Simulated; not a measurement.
## The self-interstitial Zn_i (7-fold void) in Al2ZnS4 (Fd-3m) at charge −1

Wanted: the geometry of Zn_i (7-fold void) at charge −1 in Al2ZnS4 (Fd-3m), and the states that it brings. We take a cell of 56 host atoms with 1 Zn put in.

Calculated with an electronic-structure code; plane-wave PAW DFT, PBEsol; relaxation and single points of a defect supercell at fixed charge in a uniform background.

## 1. The structure

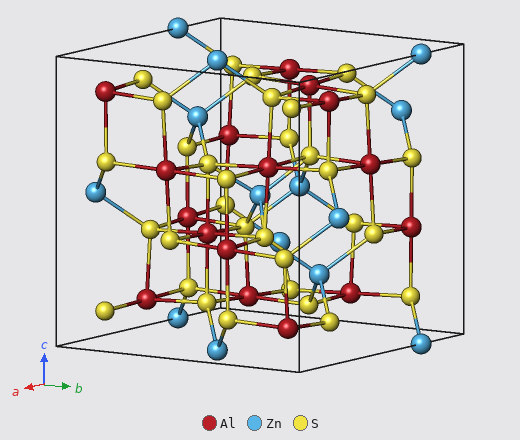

The starting structure, seen from a free direction (aluminium red, zinc blue, sulfur yellow). Some periodic images of atoms are drawn too.

The cell holds 57 atoms: 16 Al, 9 Zn and 32 S. Cell: a = 9.974 Å, b = 9.974 Å, c = 9.974 Å, α = 90.0°, β = 90.0°, γ = 90.0°. It derives from Al2ZnS4 (space group Fd-3m). Nearest the centre at fractional (0.491, 0.250, 0.250): Zn57 at 0.00 Å, S25 at 2.17 Å, S33 at 2.17 Å, S47 at 2.17 Å, S43 at 2.17 Å, Al15 at 2.21 Å, Al11 at 2.21 Å, Zn17 at 2.40 Å. The cell carries charge −1.

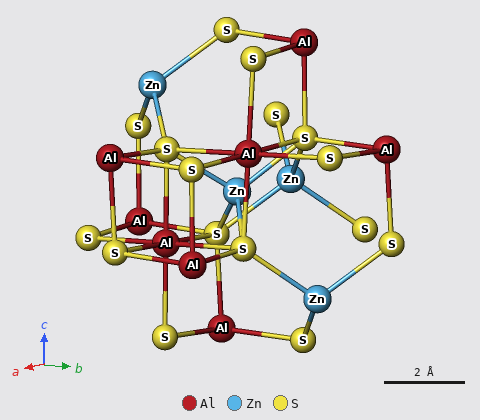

The atoms within 5 Å of the centre.

The host's dielectric constants go in as inputs: 6.54 for the electrons alone, 11.03 with the ions, from a response run on this crystal (DFPT, PBEsol) at that run's own cell.

The cell's shortest repeat is 10.0 Å.

The total moment is held at 1 μB.

## 2. Relaxing the atoms, PBEsol

Random displacements of about 0.05 Å break the site symmetry at the start, so that the relaxation can reach a distorted minimum if there is one. Forces are taken at the zone centre alone. The cell holds 1 electron more than the neutral one, with a uniform background that keeps it neutral on the whole. The electron count is odd, so at least one spin is unpaired; this run locks the moment at 1 μB.

qm1_M1.relax_smeared/input.yaml

```yaml
crystal:
  lattice:
    - [9.97351626, 0.0, 0.0]
    - [0.0, 9.97351626, 0.0]
    - [0.0, 0.0, 9.97351626]
  atoms:
    - { symbol: Al, position: [0.375, 0.375, 0.625] }
    - { symbol: Al, position: [0.375, 0.875, 0.125] }
    - { symbol: Al, position: [0.875, 0.375, 0.125] }
    - { symbol: Al, position: [0.875, 0.875, 0.625] }
    - { symbol: Al, position: [0.375, 0.125, 0.875] }
    - { symbol: Al, position: [0.375, 0.625, 0.375] }
    - { symbol: Al, position: [0.875, 0.125, 0.375] }
    - { symbol: Al, position: [0.875, 0.625, 0.875] }
    - { symbol: Al, position: [0.125, 0.125, 0.625] }
    - { symbol: Al, position: [0.125, 0.625, 0.125] }
    - { symbol: Al, position: [0.625, 0.125, 0.125] }
    - { symbol: Al, position: [0.625, 0.625, 0.625] }
    - { symbol: Al, position: [0.125, 0.375, 0.875] }
    - { symbol: Al, position: [0.125, 0.875, 0.375] }
    - { symbol: Al, position: [0.625, 0.375, 0.375] }
    - { symbol: Al, position: [0.625, 0.875, 0.875] }
    - { symbol: Zn, position: [0.25, 0.25, 0.25] }
    - { symbol: Zn, position: [0.25, 0.75, 0.75] }
    - { symbol: Zn, position: [0.75, 0.25, 0.75] }
    - { symbol: Zn, position: [0.75, 0.75, 0.25] }
    - { symbol: Zn, position: [0.0, 0.0, 0.0] }
    - { symbol: Zn, position: [0.0, 0.5, 0.5] }
    - { symbol: Zn, position: [0.5, 0.0, 0.5] }
    - { symbol: Zn, position: [0.5, 0.5, 0.0] }
    - { symbol: S, position: [0.38407402, 0.11592598, 0.11592598] }
    - { symbol: S, position: [0.38407402, 0.61592598, 0.61592598] }
    - { symbol: S, position: [0.88407402, 0.11592598, 0.61592598] }
    - { symbol: S, position: [0.88407402, 0.61592598, 0.11592598] }
    - { symbol: S, position: [0.36592598, 0.36592598, 0.86592598] }
    - { symbol: S, position: [0.36592598, 0.86592598, 0.36592598] }
    - { symbol: S, position: [0.86592598, 0.36592598, 0.36592598] }
    - { symbol: S, position: [0.86592598, 0.86592598, 0.86592598] }
    - { symbol: S, position: [0.38407402, 0.38407402, 0.38407402] }
    - { symbol: S, position: [0.38407402, 0.88407402, 0.88407402] }
    - { symbol: S, position: [0.88407402, 0.38407402, 0.88407402] }
    - { symbol: S, position: [0.88407402, 0.88407402, 0.38407402] }
    - { symbol: S, position: [0.36592598, 0.13407402, 0.63407402] }
    - { symbol: S, position: [0.36592598, 0.63407402, 0.13407402] }
    - { symbol: S, position: [0.86592598, 0.13407402, 0.13407402] }
    - { symbol: S, position: [0.86592598, 0.63407402, 0.63407402] }
    - { symbol: S, position: [0.13407402, 0.36592598, 0.63407402] }
    - { symbol: S, position: [0.13407402, 0.86592598, 0.13407402] }
    - { symbol: S, position: [0.63407402, 0.36592598, 0.13407402] }
    - { symbol: S, position: [0.63407402, 0.86592598, 0.63407402] }
    - { symbol: S, position: [0.13407402, 0.13407402, 0.86592598] }
    - { symbol: S, position: [0.13407402, 0.63407402, 0.36592598] }
    - { symbol: S, position: [0.63407402, 0.13407402, 0.36592598] }
    - { symbol: S, position: [0.63407402, 0.63407402, 0.86592598] }
    - { symbol: S, position: [0.11592598, 0.38407402, 0.11592598] }
    - { symbol: S, position: [0.11592598, 0.88407402, 0.61592598] }
    - { symbol: S, position: [0.61592598, 0.38407402, 0.61592598] }
    - { symbol: S, position: [0.61592598, 0.88407402, 0.11592598] }
    - { symbol: S, position: [0.11592598, 0.11592598, 0.38407402] }
    - { symbol: S, position: [0.11592598, 0.61592598, 0.88407402] }
    - { symbol: S, position: [0.61592598, 0.11592598, 0.88407402] }
    - { symbol: S, position: [0.61592598, 0.61592598, 0.38407402] }
  supercell: [1, 1, 1]
  defects: [{ interstitial: { symbol: Zn, position: [0.490625, 0.25, 0.25] } }]
total_charge: -1
basis:
  ecutwfc: 420
  xc_grid: 2
hamiltonian:
  xc: pbesol
  pseudopotentials: { kind: paw, paw: { folder: soft_1 }, xc_functional: pbe }
kpoints:
  mp_grid: { grid: [1, 1, 1] }
magnetization:
  spin_polarized: true
  initial_magnetization: 1
  spin_locking: { lock_magnetization: hard }
scf:
  occupations: { method: fermi_dirac, width: 0.01 }
  max_iter: 80
output:
  forces: true
  charged_corrections: { epsilon: 6.54, static_epsilon: 11.03 }
relax:
  f_tol: 0.01
  max_steps: 80
  random_displacement: { amplitude: 0.05, seed: 9755 }
checkpoint:
  write: "../qm1_M1.relax_smeared.run"
  compress: false
  write_wavefunctions: true
  write_every: 100000
```

Launch:

```sh
> dft run input.yaml --threads 4 --pin off --max-ram 7536MiB --backend cpu --events-out ev --progress --plain --runs-dir out
```

Numbers of over 12 decimals in the logs are rounded to 6 here.

What it wrote:

```text
[... repeated set-up lines and file paths are left out, and long positions are rounded to six places ...]
Engine: dft, aarch64-unknown-linux-gnu
Pseudopotentials: kind: paw
Pseudopotential: Al, paw, valence charge 3, recommended cutoff 420 eV (normal), soft_1/Al.paw
Pseudopotential: Zn, paw, valence charge 12, recommended cutoff 420 eV (normal), soft_1/Zn.paw
Pseudopotential: S, paw, valence charge 6, recommended cutoff 420 eV (normal), soft_1/S.paw
Functional definition: PBEsol
  exchange = pbesol_x
  correlation = pbesol_c
Crystal: 57 atoms, lattice volume = 992.076 Å³
Basis set: ecut = 420 eV, 19381 PW (Γ), exchange–correlation on 144×144×144 points (8 copies of the dense FFT grid, shifted against one another)
Bands: 232, of which v1, the nominal top of the filled ones, is band 175 counted from 1 (174 counted from 0)
Symmetry: 1 space group operations
k-points: 1
Non-local potential: Al, projectors of the file, l = 0: 2, l = 1: 2, l = 2: 1
Non-local potential: Zn, projectors of the file, l = 0: 2, l = 1: 2, l = 2: 3, l = 3: 1
Non-local potential: S, projectors of the file, l = 0: 2, l = 1: 2, l = 2: 1
PAW form: soft (Blöchl's): semilocal exchange-correlation on the pseudo side does not see the compensation charge
PAW frozen core: Al, regenerated for the run's functional, and the local potential with it (the file was generated under x = pbe(κ = 0.804, μ = 0.219515), c = pbe(β = 0.066725))
PAW frozen core: Zn, regenerated for the run's functional, and the local potential with it (the file was generated under x = pbe(κ = 0.804, μ = 0.219515), c = pbe(β = 0.066725))
PAW frozen core: S, regenerated for the run's functional, and the local potential with it (the file was generated under x = pbe(κ = 0.804, μ = 0.219515), c = pbe(β = 0.066725))
PAW one-centre angular grid: Al, 110 points (default); XC on 64 Gauss nodes
PAW one-centre angular grid: Zn, 590 points (default); XC on 64 Gauss nodes
PAW one-centre angular grid: S, 110 points (default); XC on 64 Gauss nodes
Initial density: superposition of atomic densities (chi_scale 0.1, normalization cell, long waves kept (reshape's long-wave potential 0.25 eV rms))
Starting moments: Σ|m| = 1 μB on 57 of 57 sites
Initial wavefunctions: pseudopotential atomic-orbital guess
Functional: x = pbesol(κ = 0.804, μ = 0.123457), c = pbesol(β = 0.046)
SCF iter   1: F=—  HF=-66284.875751 eV  |F-HF|=—  |Δ(HF+E_count)|=         —  Δρ=2.23e-2 (↑2.12e-2 ↓2.23e-2)  dr2=1.52e1  dr2_m=8.23e-3  M=1.000 μB ∫|m|=1.002 μB  β_m=0.30  ethr=3.10e-3  ⟨swp⟩=10.0  Hψ=2760  notcnv=0  defer=86
preconditioner: auto → Resta (q_TF=auto, 2.292 Å⁻¹)  ε∞=4.9  [insulator: Δε(μ)=0.083 eV  Ē_g=11.105 eV  σ=0.010 eV  W_gap=0.97  n_scr=202 (ndim 8)  ℏωp=22.0 eV  f_vac=0.000  D(μ)=5.37/eV (n_scr^D=18)  ε∞_Penn≈4.9]
spin=Collinear: Resta preconditioning applied to the charge; magnetization (m = ρ↑ − ρ↓) channel mixes plain (no charge-response kernel on spin).
SCF iter   2: F=—  HF=-66282.291078 eV  |F-HF|=—  |Δ(HF+E_count)|=    2.58e0  Δρ=1.41e-2 (↑1.35e-2 ↓1.41e-2)  dr2=6.67e0  dr2_m=4.26e-3  M=1.000 μB ∫|m|=1.009 μB  β_m=0.54  ethr=3.10e-3  ⟨swp⟩=2.0  Hψ=543  notcnv=0  defer=102
SCF iter   3: F=—  HF=-66280.520612 eV  |F-HF|=—  |Δ(HF+E_count)|=    1.77e0  Δρ=4.68e-3 (↑4.50e-3 ↓4.68e-3)  dr2=5.81e-1  dr2_m=4.54e-4  M=1.000 μB ∫|m|=1.088 μB  β_m=0.53  ethr=1.91e-3  ⟨swp⟩=3.0  Hψ=666  notcnv=0  defer=102
SCF iter   4: F=—  HF=-66280.386089 eV  |F-HF|=—  |Δ(HF+E_count)|=   1.35e-1  Δρ=1.90e-3 (↑1.90e-3 ↓1.87e-3)  dr2=9.50e-2  dr2_m=7.00e-5  M=1.000 μB ∫|m|=1.130 μB  β_m=0.72  ethr=1.66e-4  ⟨swp⟩=2.5  Hψ=748  notcnv=0  defer=102
SCF iter   5: F=—  HF=-66280.395558 eV  |F-HF|=—  |Δ(HF+E_count)|=   9.47e-3  Δρ=9.62e-4 (↑9.57e-4 ↓9.62e-4)  dr2=2.58e-2  dr2_m=1.28e-5  M=1.000 μB ∫|m|=1.172 μB  β_m=0.61  ethr=2.72e-5  ⟨swp⟩=3.0  Hψ=780  notcnv=0  defer=102
SCF iter   6: F=—  HF=-66280.388730 eV  |F-HF|=—  |Δ(HF+E_count)|=   6.83e-3  Δρ=2.39e-4 (↑2.39e-4 ↓2.37e-4)  dr2=2.24e-3  dr2_m=5.42e-6  M=1.000 μB ∫|m|=1.179 μB  β_m=0.64  ethr=7.39e-6  ⟨swp⟩=3.0  Hψ=1010  notcnv=0  defer=102
SCF iter   7: F=—  HF=-66280.389419 eV  |F-HF|=—  |Δ(HF+E_count)|=   6.89e-4  Δρ=1.00e-4 (↑9.88e-5 ↓1.00e-4)  dr2=3.70e-4  dr2_m=2.24e-6  M=1.000 μB ∫|m|=1.187 μB  β_m=0.72  ethr=6.43e-7  ⟨swp⟩=2.0  Hψ=739  notcnv=0  defer=102
SCF iter   8: F=—  HF=-66280.389673 eV  |F-HF|=—  |Δ(HF+E_count)|=   2.54e-4  Δρ=4.35e-5 (↑4.30e-5 ↓4.35e-5)  dr2=9.29e-5  dr2_m=9.88e-7  M=1.000 μB ∫|m|=1.194 μB  β_m=0.86  ethr=1.06e-7  ⟨swp⟩=2.0  Hψ=647  notcnv=0  defer=102
SCF iter   9: F=—  HF=-66280.389742 eV  |F-HF|=—  |Δ(HF+E_count)|=   6.90e-5  Δρ=2.49e-5 (↑2.47e-5 ↓2.49e-5)  dr2=1.59e-5  dr2_m=3.39e-7  M=1.000 μB ∫|m|=1.201 μB  β_m=0.72  ethr=2.66e-8  ⟨swp⟩=2.0  Hψ=679  notcnv=0  defer=102
SCF iter  10: F=—  HF=-66280.389740 eV  |F-HF|=—  |Δ(HF+E_count)|=   2.26e-6  Δρ=1.12e-5 (↑1.08e-5 ↓1.12e-5)  dr2=2.02e-6  dr2_m=2.55e-7  M=1.000 μB ∫|m|=1.203 μB  β_m=0.69  ethr=7.16e-10  ⟨swp⟩=3.0  Hψ=1810  notcnv=0
SCF iter  11: F=—  HF=-66280.389742 eV  |F-HF|=—  |Δ(HF+E_count)|=   1.45e-6  Δρ=6.54e-6 (↑5.80e-6 ↓6.54e-6)  dr2=4.51e-7  dr2_m=1.78e-7  M=1.000 μB ∫|m|=1.205 μB  β_m=0.85  ethr=5.78e-10  ⟨swp⟩=4.0  Hψ=1369  notcnv=0
SCF iter  12: F=—  HF=-66280.389743 eV  |F-HF|=—  |Δ(HF+E_count)|=   1.53e-6  Δρ=3.89e-6 (↑3.82e-6 ↓3.89e-6)  dr2=1.68e-7  dr2_m=8.45e-8  M=1.000 μB ∫|m|=1.207 μB  β_m=0.85  ethr=1.29e-10  ⟨swp⟩=4.0  Hψ=1443  notcnv=0
SCF iter  13: F=—  HF=-66280.389744 eV  |F-HF|=—  |Δ(HF+E_count)|=   5.53e-7  Δρ=2.50e-6 (↑2.07e-6 ↓2.50e-6)  dr2=2.31e-8  dr2_m=4.39e-8  M=1.000 μB ∫|m|=1.209 μB  β_m=0.93  ethr=4.82e-11  ⟨swp⟩=3.0  Hψ=1138  notcnv=0
SCF iter  14: F=—  HF=-66280.389744 eV  |F-HF|=—  |Δ(HF+E_count)|=   4.55e-7  Δρ=1.71e-6 (↑1.49e-6 ↓1.71e-6)  dr2=3.27e-8  dr2_m=1.35e-8  M=1.000 μB ∫|m|=1.211 μB  β_m=0.92  ethr=6.63e-12  ⟨swp⟩=3.0  Hψ=1171  notcnv=0
SCF iter  15: F=-66280.389744 eV  HF=-66280.389744 eV  |F-HF|=2.21e-8  |Δ(HF+E_count)|=   1.70e-7  Δρ=9.48e-7 (↑9.48e-7 ↓9.45e-7)  dr2=1.76e-8  dr2_m=1.08e-9  M=1.000 μB ∫|m|=1.212 μB  ethr=6.63e-12  ⟨swp⟩=3.0  Hψ=1106  notcnv=0
SCF 1 converged in 15 iterations: F = -66280.389744 eV  dr2 = 1.76e-8
  greatest PAW one-centre occupation: 0.985 electrons in one spin orbital (limit 2), on the Zn atom at site 56 (counted from 0), in its partial waves of l = 2
relax step   1: F+E_penalty+E_count = -66280.38974428 eV  Δ(F+E_penalty+E_count) = +0.000e0 eV  max|allowed force component| = 4.235e0 eV/Å  Δτ_max = 0.0000 Å  (15 SCF iters, dr2 threshold 2.50e-6 eV, accepted)
[...]
relax step  22: F+E_penalty+E_count = -66283.79060209 eV  Δ(F+E_penalty+E_count) = -2.177e-1 eV  max|allowed force component| = 4.758e-1 eV/Å  Δτ_max = 0.1977 Å  (5 SCF iters, dr2 threshold 1.00e-4 eV, accepted)
relax step  23: F+E_penalty+E_count = -66284.03077989 eV  Δ(F+E_penalty+E_count) = -2.402e-1 eV  max|allowed force component| = 4.955e-1 eV/Å  Δτ_max = 0.1949 Å  (5 SCF iters, dr2 threshold 1.00e-4 eV, accepted)
relax step  24: F+E_penalty+E_count = -66284.30463109 eV  Δ(F+E_penalty+E_count) = -2.739e-1 eV  max|allowed force component| = 5.669e-1 eV/Å  Δτ_max = 0.1956 Å  (6 SCF iters, dr2 threshold 1.00e-4 eV, accepted)
relax step  25: F+E_penalty+E_count = -66284.57403496 eV  Δ(F+E_penalty+E_count) = -2.694e-1 eV  max|allowed force component| = 3.730e-1 eV/Å  Δτ_max = 0.1958 Å  (5 SCF iters, dr2 threshold 1.00e-4 eV, accepted)
relax step  26: F+E_penalty+E_count = -66284.68930026 eV  Δ(F+E_penalty+E_count) = -1.153e-1 eV  max|allowed force component| = 1.741e-1 eV/Å  Δτ_max = 0.2000 Å  (5 SCF iters, dr2 threshold 6.03e-5 eV, accepted)
relax step  27: F+E_penalty+E_count = -66284.70785121 eV  Δ(F+E_penalty+E_count) = -1.855e-2 eV  max|allowed force component| = 1.508e-2 eV/Å  Δτ_max = 0.0962 Å  (6 SCF iters, dr2 threshold 6.60e-6 eV, accepted)
relax step  28: F+E_penalty+E_count = -66284.70785166 eV  Δ(F+E_penalty+E_count) = -4.507e-7 eV  max|allowed force component| = 1.513e-2 eV/Å  Δτ_max = 0.0000 Å  (4 SCF iters, accepted)
SCF iter   1: F=—  HF=-66284.707623 eV  |F-HF|=—  |Δ(HF+E_count)|=         —  Δρ=1.29e-4 (↑1.07e-4 ↓1.29e-4)  dr2=4.20e-4  dr2_m=5.25e-6  M=1.000 μB ∫|m|=1.104 μB  β_m=0.30  ethr=1.40e-6  ⟨swp⟩=6.0  Hψ=1458  notcnv=0  defer=106
SCF iter   2: F=—  HF=-66284.707567 eV  |F-HF|=—  |Δ(HF+E_count)|=   5.60e-5  Δρ=9.07e-5 (↑7.71e-5 ↓9.07e-5)  dr2=1.80e-4  dr2_m=2.29e-6  M=1.000 μB ∫|m|=1.104 μB  β_m=0.60  ethr=1.20e-7  ⟨swp⟩=2.0  Hψ=741  notcnv=0  defer=106
SCF iter   3: F=—  HF=-66284.707521 eV  |F-HF|=—  |Δ(HF+E_count)|=   4.50e-5  Δρ=1.66e-5 (↑1.66e-5 ↓1.64e-5)  dr2=5.75e-6  dr2_m=3.76e-8  M=1.000 μB ∫|m|=1.104 μB  β_m=0.59  ethr=5.16e-8  ⟨swp⟩=2.0  Hψ=643  notcnv=0  defer=106
SCF iter   4: F=—  HF=-66284.708135 eV  |F-HF|=—  |Δ(HF+E_count)|=   6.13e-4  Δρ=8.47e-6 (↑7.96e-6 ↓8.47e-6)  dr2=1.84e-6  dr2_m=7.65e-9  M=1.000 μB ∫|m|=1.104 μB  β_m=0.58  ethr=1.65e-9  ⟨swp⟩=2.5  Hψ=644  notcnv=0  defer=106
SCF iter   5: F=—  HF=-66284.708134 eV  |F-HF|=—  |Δ(HF+E_count)|=   3.07e-7  Δρ=2.87e-6 (↑2.73e-6 ↓2.87e-6)  dr2=2.77e-7  dr2_m=1.79e-9  M=1.000 μB ∫|m|=1.104 μB  β_m=0.72  ethr=5.27e-10  ⟨swp⟩=2.0  Hψ=643  notcnv=0  defer=106
SCF iter   6: F=-66284.708134 eV  HF=-66284.708134 eV  |F-HF|=7.06e-9  |Δ(HF+E_count)|=   8.73e-9  Δρ=8.20e-7 (↑7.41e-7 ↓8.20e-7)  dr2=2.32e-8  dr2_m=2.00e-10  M=1.000 μB ∫|m|=1.104 μB  ethr=2.87e-11  ⟨swp⟩=4.0  Hψ=1455  notcnv=0
SCF 29 converged in 6 iterations: F = -66284.708134 eV  dr2 = 2.32e-8
relax step  29: F+E_penalty+E_count = -66284.70813429 eV  Δ(F+E_penalty+E_count) = -2.826e-4 eV  max|allowed force component| = 9.766e-3 eV/Å  Δτ_max = 0.0077 Å  (6 SCF iters, accepted)
NSCF: frozen V_eff on 1 k-points
the band table was solved once a step of the walk had ended and its energy, with any forces and stress, was formed, with the checks that follow a solve (2329 applications of the Hamiltonian). They found nothing against the state; [...]
SCF converged after 6 iterations
Stability checked in part: among states of this total moment the steps that led to this state did not find it unstable. No probe was made; neither looks for a lower state of another moment (fixed_total_moment; see scf.lower_state_search)
Magnetization: 1.0000 μB (175.0000 up, 174.0000 down)
Absolute magnetization: 1.1098 μB (∫|ρ↑−ρ↓|, with the PAW one-centre terms)
Spin contamination: 0.0007 ħ² per cell (⟨S²⟩ above its minimum at these occupations)
Per-site moments (μB) at R_I (Å): [(0.0048158, 0.980138), (0.00448315, 0.976691), (0.00481565, 0.980178), [... 54 left out ...]
Free energy (F): -66284.708134 eV
Harris-Foulkes:  -66284.708134 eV  (|F-HF|=7.06e-9)
Internal energy: -66284.708134 eV  (E = F + TS)
E sigma→0 (E₀):  -66284.708134 eV
Fermi energy:    8.263840 (↑ 8.535054, ↓ 8.129309) eV
--- Per-component energies (eV) ---
  E_band       = 398.233790
  E_kinetic    = 5174.931873
  E_local      = -24808.442734  (includes V_loc(G=0)·N_el)
  E_nonlocal   = 8645.872292
  E_hartree    = 9581.735179
  E_xc         = -4163.924937
  E_vxc        = -3640.011039  (∫ρ·V_xc dr)
  E_paw        = -42997.172185  (= ΣΔE_a)
  E_vpaw       = -4137.587275  (= ΣTr[D̂ρ^β])
  E_aug_tail   = -0.002177  (compensation charges beyond the density's cutoff)
  E_ewald      = -17727.170253
  E_core_change = 9.464808  (= ΣΔE_core)
  E_smearing   = -0.000000  (= −TS)
  E_closure    = 0.000000  (closes the sum)
  E_deformation_potential = -13.617505  (in the stress; not in F)
  Σ components = -66284.708134   (vs F -66284.708134, Δ=0.00e0)
--- Forces (eV/Å), atoms counted from 1 ---
  atom   1  Al    -0.00138840    -0.00090747    -0.00137436
  atom   2  Al    -0.00006844     0.00010753     0.00098249
  [... 8 atoms left out ...]
  atom  11  Al     0.00036215     0.00027044     0.00067158
  [... 3 atoms left out ...]
  atom  15  Al    -0.00358933    -0.00128980     0.00011373
  [... 1 atom left out ...]
  atom  17  Zn    -0.00170339     0.00733901    -0.00041842
  [... 5 atoms left out ...]
  atom  23  Zn     0.00035573    -0.00159163     0.00085342
  atom  24  Zn    -0.00088364    -0.00112864     0.00006333
  atom  25  S      0.00121374    -0.00057734     0.00417000
  [... 7 atoms left out ...]
  atom  33  S     -0.00143701    -0.00803008    -0.00124782
  [... 9 atoms left out ...]
  atom  43  S      0.00130863    -0.00108681     0.00044698
  [... 3 atoms left out ...]
  atom  47  S     -0.00052849    -0.00034680     0.00168632
  [... 9 atoms left out ...]
  atom  57  Zn     0.00050278     0.00742564    -0.00027565
  max |Σ_I F_I| component: 2.90e-5 eV/Å
--- Charged-cell corrections in eV (Makov–Payne, q = -1.000 e, ε = 11.030) ---
  F (periodic)     = -66284.708134  (uncorrected; the corrections below are reported, never added to it)
  E_corr1          = +0.185696  (monopole, q²α_M/2εL)
  F Makov-Payne    = -66284.522438  (F + E_corr1; no measured alignment; for a localised charge, not one spread in a band: unchecked)
  no potential alignment in this run, which stands beside a crystal: run the host's input off dft write-host-input, and read the two finished runs by dft place-levels (neither reads a slab, a wire or a sheet, whose cell leaves a vacuum)
--- Band table (eV) ---
  k-point 0 ↑: bands = ["-7.5326", "-6.7689", "-6.7269", "-6.6979", [... 224 left out ...] "13.6696", "13.7148", "13.7640", "13.7782"]
  k-point 0 ↓: bands = ["-7.5184", "-6.7562", "-6.7123", "-6.6878", [... 224 left out ...] "13.7015", "13.7368", "13.7912", "13.8043"]
--- Relaxed structure (29 steps of the walk, 28 accepted, 0 SCFs on fresh bases) ---
  F+E_penalty+E_count = -66284.70813429 eV   max|allowed force component| = 9.766e-3 eV/Å
  atoms:
    - { symbol: Al, position: [0.381848, 0.382626, 0.626986] }
    - { symbol: Al, position: [0.381781, 0.873470, 0.122459] }
    [... 8 atoms left out ...]
    - { symbol: Al, position: [0.632249, 0.128184, 0.123107] }
    [... 3 atoms left out ...]
    - { symbol: Al, position: [0.631137, 0.382653, 0.377696] }
    [... 1 atom left out ...]
    - { symbol: Zn, position: [0.152757, 0.165579, 0.148638] }
    [... 5 atoms left out ...]
    - { symbol: Zn, position: [0.508898, 0.000897, 0.504782] }
    - { symbol: Zn, position: [0.504784, 0.506165, -0.000526] }
    - { symbol: S, position: [0.387355, 0.116048, 0.116889] }
    [... 7 atoms left out ...]
    - { symbol: S, position: [0.391692, 0.390651, 0.387549] }
    [... 9 atoms left out ...]
    - { symbol: S, position: [0.637398, 0.370586, 0.135033] }
    [... 3 atoms left out ...]
    - { symbol: S, position: [0.638141, 0.137763, 0.368516] }
    [... 9 atoms left out ...]
    - { symbol: Zn, position: [0.355738, 0.165529, 0.351592] }
```

It took 5.1 min on 4 threads of Arm Neoverse V2, shared host; peak memory 1.6 GiB; 20 min of CPU time.

(Continued in part 2 of 2.)

[Logs are printed without paths, hosts, clocks, repeated set-up lines and the standing remarks that a program may print on its own settings, such as how far it seeks lower states.]

[Hosts, paths, dates, database ids (printed as entryN), source tags and the programs' standing remarks are cut or masked in the printed files.]

[A defect's name tells the site on which it was built; relaxed atoms can leave that site.]

[For some hosts the program warned that the k-mesh of the response run may be too coarse for force constants and the static dielectric constant; such warnings are not shown here.]
